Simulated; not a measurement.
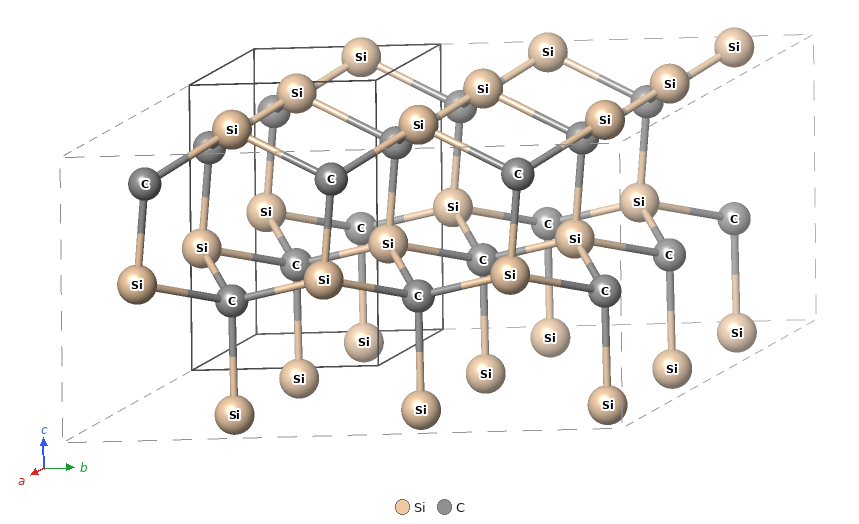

An orthographic ball-and-stick view of the structure, slightly off an axis. The simulation cell (solid box) is repeated to 3×3×1 cells.

Input for the calculation:
```yaml
crystal:
  lattice:
    - [3.0000898875, -0.0803519518, 0.0359005337]
    - [-1.5696317752, 2.7884102896, -0.0360052225]
    - [0.0589334607, -0.0342236901, 4.9706423539]
  atoms:
    - { symbol: Si, position: [0.3544591659, 0.6982570366, 0.0041996114] }
    - { symbol: Si, position: [0.6547941933, 0.2867313176, 0.5060444005] }
    - { symbol: C, position: [0.3140066791, 0.6746505234, 0.3989310024] }
    - { symbol: C, position: [0.6767399617, 0.3403611224, 0.8608249858] }
basis:
  ecutwfc: 500
kpoints:
  mp_grid: { grid: [12, 12, 6] }
hamiltonian:
  xc: r2scan
scf:
  occupations: { method: gaussian, width: 0.05 }
output:
  forces: true
  stress: true
  eigenvalues: true
```
Run as:
```sh
dft run input.yaml --threads 2 --pin off --max-ram 5120MiB --backend cpu --events-out ev --progress --plain --runs-dir out
```

The calculation: unnamed code, DFT r2SCAN, scalar-relativistic, plane waves, PAW, with a kinetic-energy cutoff of 500 eV, k-points on a 12×12×6 grid, Gaussian smearing of 0.05 eV, no spin polarisation.

### What is the electronic character?

A semiconductor at this level, with a gap of 1.35 eV on the k-mesh (the true edges may lie between mesh points, so the gap can be somewhat smaller).

### Which way would the volume go on relaxing?

The computed pressure is 7.0 GPa (compressed: it would expand). The stress isn't hydrostatic: its largest component is 14.9 GPa.

Origin of the cell: a structure as deposited in the Crystallography Open Database. The cell was then strained or its atoms displaced on purpose. It was run through an electronic-structure code as a DFT input.

At this level of theory the run's own cell isn't at rest (compressed, at 7 GPa and forces up to 4.2 eV/Å), so its distances can differ from those at equilibrium, the more so the softer the solid.

Timing: the r2SCAN single point behind this (4 atoms in its input) took 18 s of wall time on 2 threads of virtual AMD Turin (Zen 5), with a peak memory of 0.73 GiB. The host was shared with other jobs. The program was a development build.
